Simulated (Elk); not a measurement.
# TiBe₂: density of states by spin

TiBe₂, cubic, space group Fd3̄m (No. 227), a = 6.438 Å. Calculated in Elk with the LDA functional (8 × 8 × 8 k-points). The cell is a computed one from the Materials Project. Zero is the Fermi level. The minority spin is drawn downwards.

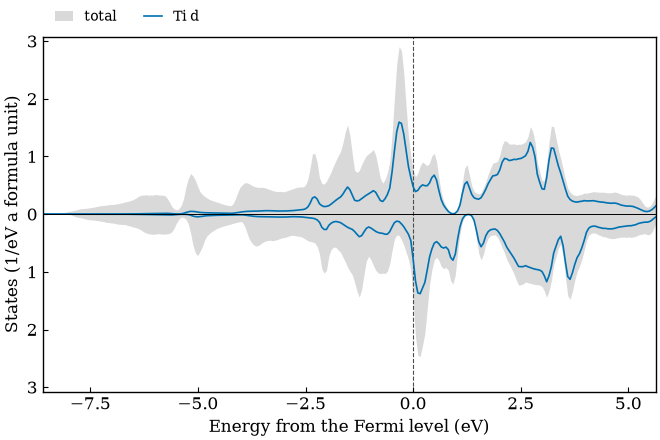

The majority spin holds 0.88 more electrons a formula unit than the minority spin, so the spin moment is 0.88 μB. At the Fermi level the majority spin has 0.76 and the minority spin 1.5 states per eV and formula unit, 2.0 times as many in the minority spin. Of the few simple magnetic orders tried, parallel moments have the lowest energy. That alone doesn't make TiBe₂ a ferromagnet, since spirals and orders with longer periods weren't among them. The curves by orbital count only what lies inside spheres round the atoms. The structure is taken as given: this run doesn't tell whether it is the form that the compound takes at room conditions.

Run time: 1.8 min on 2 threads of Arm Neoverse V1, shared host (Elk, LDA, LAPW, spin-polarised, TiBe2, 6 atoms, k-mesh 8×8×8).
